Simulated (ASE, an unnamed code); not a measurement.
**Bare LaP nanowire along [001] (288 atoms): geometry optimisation**

How does bare LaP nanowire along [001] (288 atoms) relax, and what do bonds, charges and levels look like afterwards?

Main program and level: unnamed code; Kohn-Sham DFT, PBEsol, PAW (set soft_2), plane waves.

### Step 1. The structure

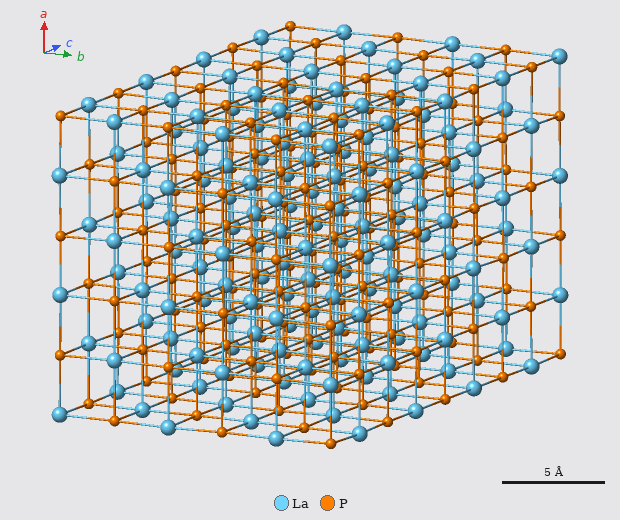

The cell as given, at a slant to the c axis (lanthanum blue, phosphorus orange). Some periodic images of atoms are drawn too.

The cell holds 288 atoms: 144 La and 144 P. Cell: a = 27.062 Å, b = 27.062 Å, c = 24.100 Å, α = 90.0°, β = 90.0°, γ = 90.0°. It derives from LaP (rock-salt). Square section of size parameter 8.03 Å cut from rock-salt LaP (a = 6.025 Å) along [001], 4 periods, 12 Å of vacuum; not relaxed, displaced by a Gaussian of 0.02 Å. Vacuum lies along a and b. The structure repeats along c.

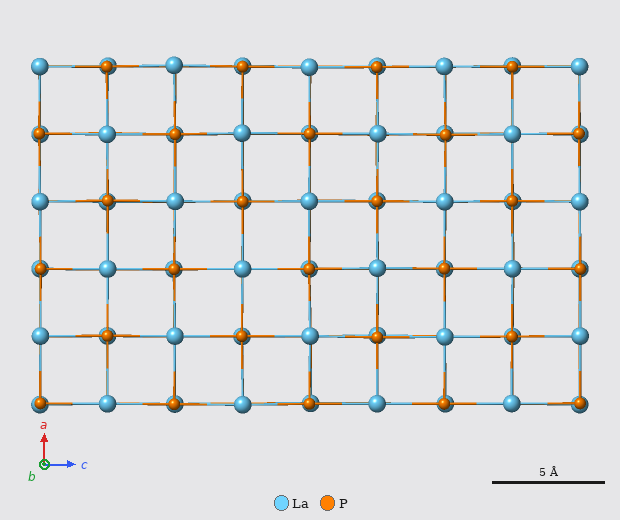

A slice 6 Å thick through the middle of the cell.

Before any run, some limits are plain. Only the Γ point is sampled, in a cell whose periodic width is 24 Å. No spin–orbit coupling is included, so levels derived from the heavy atoms are approximate.

### Step 2. Single point at the start

A single point comes first, to see the forces before anything moves.

Input file input.yaml:

```yaml
crystal:
  lattice:
    - [27.0625, 0.0, 0.0]
    - [0.0, 27.0625, 0.0]
    - [0.0, 0.0, 24.1]
  atoms:
    - { symbol: La, position: [0.22223, 0.22094, 0.9985] }
    - { symbol: P, position: [0.3327, 0.22125, 0.9998] }
    - { symbol: La, position: [0.33413, 0.33392, 0.99914] }
    - { symbol: P, position: [0.22148, 0.33358, 0.0006] }
    [... 278 atom lines left out ...]
    - { symbol: La, position: [0.77837, 0.77811, 0.74974] }
    - { symbol: P, position: [0.66754, 0.77824, 0.75022] }
    - { symbol: La, position: [0.77901, 0.66761, 0.87491] }
    - { symbol: P, position: [0.66768, 0.66865, 0.87428] }
    - { symbol: La, position: [0.66879, 0.77837, 0.87575] }
    - { symbol: P, position: [0.77825, 0.77928, 0.87556] }
kpoints:
  mp_grid: { grid: [1, 1, 1] }
hamiltonian:
  xc: pbesol
scf:
  occupations: { method: fermi_dirac, width: 0.025 }
output:
  forces: true
  populations: true
  dos:
    method: { smearing: { sigma: 0.15 } }
    de: 0.1
    projected: { site_lists: { La: [La], P: [P] } }
  eigenvalues: true
```

On the command line:

```bash
$ dft run input.yaml --threads 32 --pin off --max-ram 143360MiB --backend cuda --events-out ev --progress --plain --runs-dir out
```

Run time: 19 s. Hardware: 1 × NVIDIA GB200 with 32 threads of Arm Neoverse V2, shared host; peak memory 10 GiB; 67 s of CPU time.

That memory is the host's; the program planned up to 74.6 GiB on the GPU. Forces of this run were stored rounded, and per-atom blocks of the log weren't kept.

The run gave:

```
free energy                                      : -994154.3687 eV
free energy per atom                             : -3451.9249 eV/atom
SCF cycles                                       : 13
r.m.s. force component                           : 0.2715 eV/Å
longest force                                    : 1.48 eV/Å
Fermi energy                                     : 2.172 eV
spacing of highest filled and lowest empty level : 0.1991 eV
levels partly filled by over 2 per cent          : 1
spilling of the projection                       : 0.002213
```

The r.m.s. force component of 0.27 eV/Å sets the starting point.

Neighbours are counted within 3.48 Å (La-P), cutoffs set anew for this text.

Length of the force by element and coordination:

```csv
element,coordination,atoms,mean length of the force (eV/Å),spread,least,most
La,all,144,0.471,0.319,0.0524,1.48
La,4,16,1.27,0.113,1.05,1.48
La,5,64,0.486,0.0984,0.262,0.725
La,6,64,0.259,0.112,0.0524,0.549
P,all,144,0.312,0.144,0.0624,0.729
P,4,16,0.611,0.0633,0.484,0.729
P,5,64,0.279,0.107,0.0624,0.528
P,6,64,0.270,0.0958,0.079,0.500
```

### Step 3. Relaxation

With the cell held, the atoms are moved downhill towards a nearby minimum.

input.yaml, the sections that differ from step 2:

```yaml
output:
  forces: true
relax:
  f_tol: 0.03
  max_steps: 53
# crystal, kpoints, hamiltonian, scf: as in step 2
```

Wall time 32 s (1 × NVIDIA GB200 with 32 threads); peak memory 3.6 GiB.

That memory is the host's; the program planned up to 74.1 GiB on the GPU.

Relaxation path:

```csv
step,energy less that of the first step (eV),largest force component (eV/Å)
1,0.0000,1.0463
2,-5.0345,0.4777
3,-7.4933,0.1442
4,-7.8326,0.0259
5,-7.8326,0.0259
```

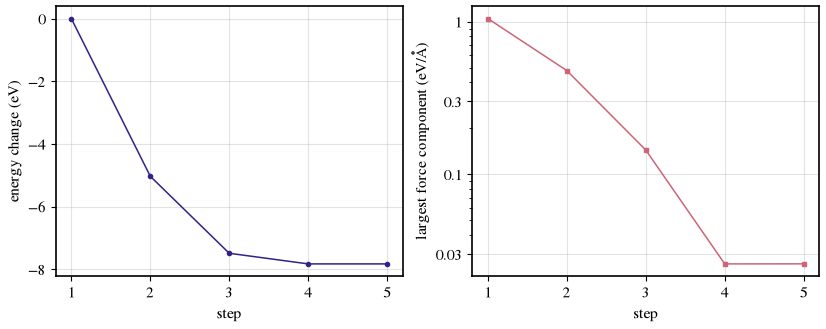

Energy and largest force along the relaxation.

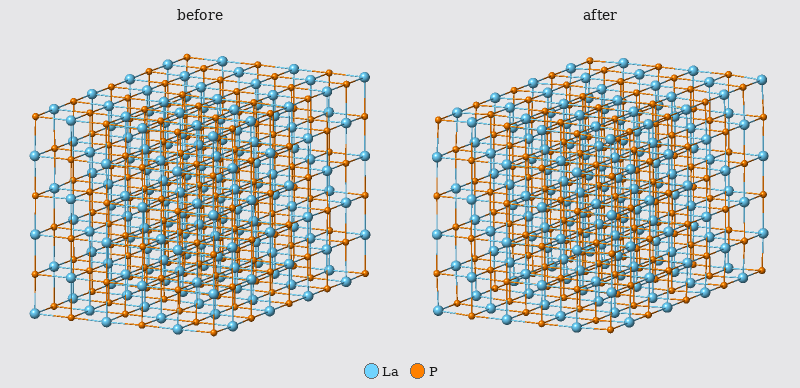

Before and after, at one scale.

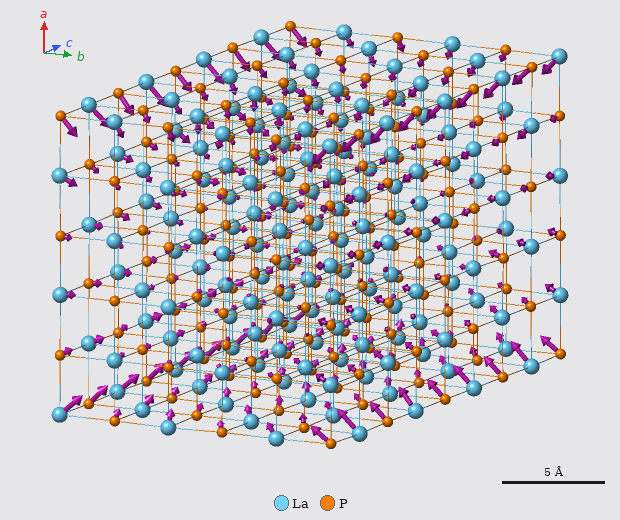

Displacements in the relaxation, exaggerated; the longest in the cell stands for 0.40 Å. Some periodic images of atoms are drawn too.

The atoms that moved most (Å):

```csv
atom,dx,dy,dz,length
La71,0.273,-0.286,-0.016,0.395
La95,0.274,-0.264,-0.010,0.381
La213,-0.263,0.274,-0.012,0.380
La205,-0.268,0.265,0.010,0.377
P6,0.263,0.269,0.000,0.376
P272,-0.280,-0.252,-0.014,0.376
P30,0.291,0.232,0.011,0.373
La1,0.246,0.278,0.035,0.372
```

The relaxation changed the energy by -27.2 meV/atom, and atoms moved by 0.16 Å r.m.s., 0.40 Å at most.

### Step 4. Structure statistics after relaxation

Bonds before and after, by the cutoffs listed below:

```csv
pair,bonds before,bonds after,mean before (Å),mean after (Å),spread before (Å),spread after (Å)
La-P,768,768,3.012,2.969,0.028,0.050
```

Normalised to the volume that the atoms fill. g(r), total and by pair (bins of 0.2 Å):

```csv
r (Å),total,La-La,La-P,P-P
2.80,0.52,0.00,1.03,0.00
3.00,5.17,0.00,10.32,0.00
3.20,0.00,0.00,0.00,0.00
3.40,0.00,0.00,0.00,0.00
3.60,0.00,0.00,0.00,0.00
3.80,0.00,0.00,0.00,0.00
4.00,0.13,0.27,0.00,0.27
4.20,4.92,9.88,0.00,9.80
4.40,0.00,0.00,0.00,0.00
4.60,0.00,0.00,0.00,0.00
4.80,0.00,0.00,0.00,0.00
5.00,0.17,0.00,0.33,0.00
5.20,1.81,0.00,3.62,0.00
5.40,0.00,0.00,0.00,0.00
5.60,0.00,0.00,0.00,0.00
5.80,0.21,0.61,0.00,0.25
6.00,1.02,1.87,0.00,2.23
6.20,0.00,0.00,0.00,0.00
6.40,0.10,0.00,0.20,0.00
6.60,2.40,0.00,4.79,0.00
6.80,1.00,0.00,2.00,0.00
7.00,0.08,0.33,0.00,0.00
7.20,1.19,2.38,0.00,2.39
7.40,1.28,2.42,0.00,2.72
7.60,0.00,0.00,0.00,0.00
7.80,0.00,0.00,0.00,0.00
```

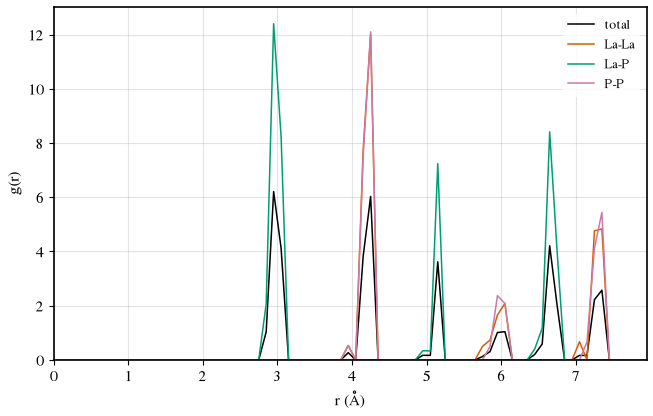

Pair distribution functions.

Bonds by pair of elements; cutoffs follow the first minimum of g(r), held within bounds set by covalent radii, and pairs that aren't listed don't count as bonded (cutoffs were set anew for this text, so counts can differ from the run's own analysis):

```csv
pair A-B,cutoff (Å),bonds,mean length (Å),spread (Å),shortest (Å),B about A,A about B
La-P,3.43,768,2.97,0.05,2.83,5.33,5.33
```

How many atoms have how many bonded neighbours:

```csv
element,mean,4,5,6
La,5.33,16,64,64
P,5.33,16,64,64
```

Bond angles (no mean is given where the spread exceeds 20°):

```csv
angle,count,mean (°),spread (°)
La-P-La,1696,-,-
P-La-P,1696,-,-
```

Bond length by coordination (bonds to H left out):

```csv
element,coordination,atoms,mean bond length (Å)
La,4,16,2.92
La,5,64,2.96
La,6,64,2.98
P,4,16,2.93
P,5,64,2.96
P,6,64,2.98
```

For some of the pairs, g(r) has its first main peak near 4.20 Å (La-La), 2.97 Å (La-P) and 4.20 Å (P-P). With the cutoffs above, 44 % of La atoms have 5 and as many 6 and 44 % of P atoms have 5 and as many 6 bonded neighbours. Bonds at La atoms with 4 neighbours average 2.92 Å, against 2.98 Å at those with 6.

### Step 5. Single point at the relaxed geometry

The electronic structure is read at the final geometry, in a run of its own.

Input file input.yaml:

```yaml
crystal:
  lattice:
    - [27.0625, 0.0, 0.0]
    - [0.0, 27.0625, 0.0]
    - [0.0, 0.0, 24.1]
  atoms:
    - { symbol: La, position: [0.23131, 0.2312, 0.99996] }
    - { symbol: P, position: [0.33564, 0.22633, 0.0] }
    - { symbol: La, position: [0.33576, 0.33572, 0.99997] }
    - { symbol: P, position: [0.22638, 0.33557, 0.0] }
    [... 278 atom lines left out ...]
    - { symbol: La, position: [0.76871, 0.76892, 0.75002] }
    - { symbol: P, position: [0.66436, 0.77382, 0.75004] }
    - { symbol: La, position: [0.77286, 0.66384, 0.875] }
    - { symbol: P, position: [0.66506, 0.66523, 0.87501] }
    - { symbol: La, position: [0.66361, 0.77304, 0.87499] }
    - { symbol: P, position: [0.76899, 0.76915, 0.87506] }
kpoints:
  mp_grid: { grid: [1, 1, 1] }
hamiltonian:
  xc: pbesol
scf:
  occupations: { method: fermi_dirac, width: 0.025 }
output:
  forces: true
  populations: true
  dos:
    method: { smearing: { sigma: 0.15 } }
    de: 0.1
    projected: { site_lists: { La: [La], P: [P] } }
  eigenvalues: true
  write_density: true
  write_potential: true
  volumetric_format: npy
  elf: true
```

It took 20 s on 1 × NVIDIA GB200 with 32 threads; peak memory 10 GiB; 80 s of CPU time.

That memory is the host's; the program planned up to 74.6 GiB on the GPU.

The program notes that the exchange-correlation potential is rough where the density is thin.

The run gave:

| Item | Value |
| --- | --- |
| free energy | -994162.2012 eV |
| free energy per atom | -3451.9521 eV/atom |
| SCF cycles | 10 |
| r.m.s. force component | 0.00854 eV/Å |
| longest force | 0.03465 eV/Å |
| Fermi energy | 2.04 eV |
| levels partly filled by over 2 per cent | 2 |
| spilling of the projection | 0.002116 |

Löwdin charges by element and coordination (they lack the spilled electrons, 0.017 e an atom on average):

```csv
element,coordination,atoms,mean charge (e),spread,least,most
La,all,144,0.417,0.0572,0.353,0.520
La,4,16,0.519,-,0.519,0.520
La,5,64,0.451,-,0.442,0.460
La,6,64,0.358,-,0.353,0.371
P,all,144,-0.384,0.067,-0.494,-0.296
P,4,16,-0.494,-,-0.494,-0.494
P,5,64,-0.426,0.0126,-0.439,-0.413
P,6,64,-0.313,0.012,-0.330,-0.296
```

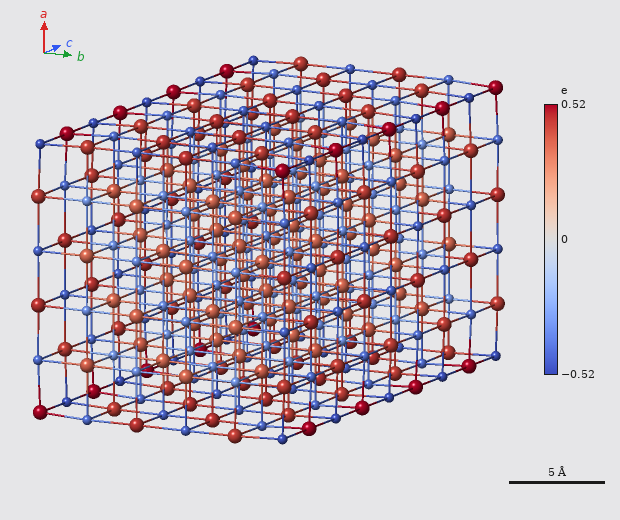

Atoms coloured by Löwdin charge. Some periodic images of atoms are drawn too.

Density of states as counts of states in windows of 1 eV (from the Fermi level), total and some projections:

```csv
from (eV),to (eV),total,P p,La d,P s,La f,La p
-18,-17,0.0,0.0,0.0,0.0,0.0,0.0
-17,-16,201.1,4.6,1.5,4.9,0.0,188.6
-16,-15,662.6,15.2,4.1,4.7,0.1,634.9
-15,-10,0.0,0.0,0.0,0.0,0.0,0.0
-10,-9,4.5,0.0,0.2,2.5,0.0,0.1
-9,-8,240.9,0.4,39.8,164.1,1.7,12.3
-8,-7,42.5,0.1,3.7,33.8,0.5,2.7
-7,-4,0.0,0.0,0.0,0.0,0.0,0.0
-4,-3,6.0,3.0,1.8,0.0,0.0,0.0
-3,-2,165.4,92.3,43.5,1.5,2.3,2.7
-2,-1,468.7,291.2,139.6,3.7,10.4,11.4
-1,0,224.1,145.1,55.2,0.7,13.4,6.3
0,1,54.6,9.5,36.6,0.1,6.5,0.2
1,2,203.9,13.3,108.2,0.5,68.1,0.2
```

The stored curve holds about 2016 of the 2304 electrons; the rest, give or take the few that broadening carries across the Fermi level, lie in deeper levels below its range.

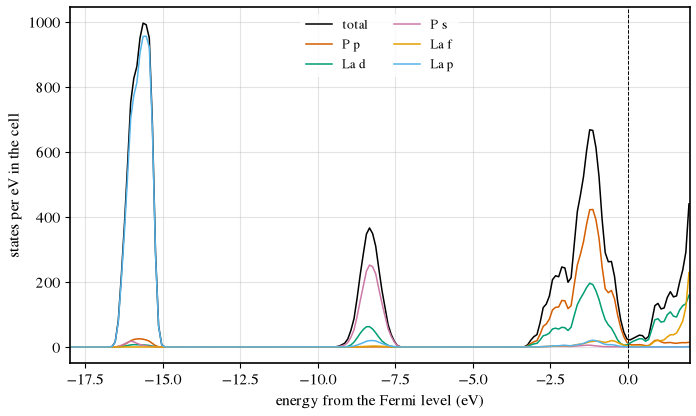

Total and projected density of states, with the broadening of the input.

Not all projections were asked for or kept, so they needn't add up to the total.

The levels nearest the highest filled one (over half full), pooled over k-points and spins:

```csv
level less the highest filled one (eV),occupation
-0.185,2
-0.185,2
-0.137,2
-0.137,2.00
-0.0964,2.00
0,1.89
0.141,0.113
0.226,0.004
0.317,0
0.318,0
0.457,0
0.499,0
```

Mean Löwdin charges: La +0.42, P -0.38 e. Charges this small depend on the projection, at times even in sign. Just under the Fermi level the largest share is P p (70 % of the projected weight), just over it La d (68 % of the projected weight).

1 further run on a deliberately doubtful input is not shown.

### Step 6. Results

- energy change in the relaxation: -27.2 meV/atom
- r.m.s. displacement: 0.163 Å
- largest displacement: 0.395 Å
- free energy per atom: -3451.9521 eV/atom
- r.m.s. force component: 0.00854 eV/Å
- wall time of the 4 DFT runs, those left out included: 85 s

In words: Relaxation lowers the energy by 27.2 meV/atom and moves atoms by 0.16 Å r.m.s.; the r.m.s. force component goes from 0.27 to 0.0085 eV/Å. By the final cutoffs no bond was broken or made. First to last step the energy falls by 7.833 eV; the largest move, 0.40 Å, is that of La71. The La-P bonds go from 3.012 Å (spread 0.028) to 2.969 Å (spread 0.050). With the cutoffs above, 44 % of La atoms have 5 and as many 6 and 44 % of P atoms have 5 and as many 6 bonded neighbours. Counting bands leaves a spacing of only 0.14 eV (at Γ alone), which the smearing bridges: 2 levels are partly filled by over 2 %, so a gap, if any, is small at this level.

[Logs are printed without paths, hosts, clocks, repeated set-up lines and the standing remarks that a program may print on its own settings, such as how far it seeks lower states.]

[Hosts, paths, dates, database ids (printed as entryN), source tags and the programs' standing remarks are cut or masked in the printed files.]
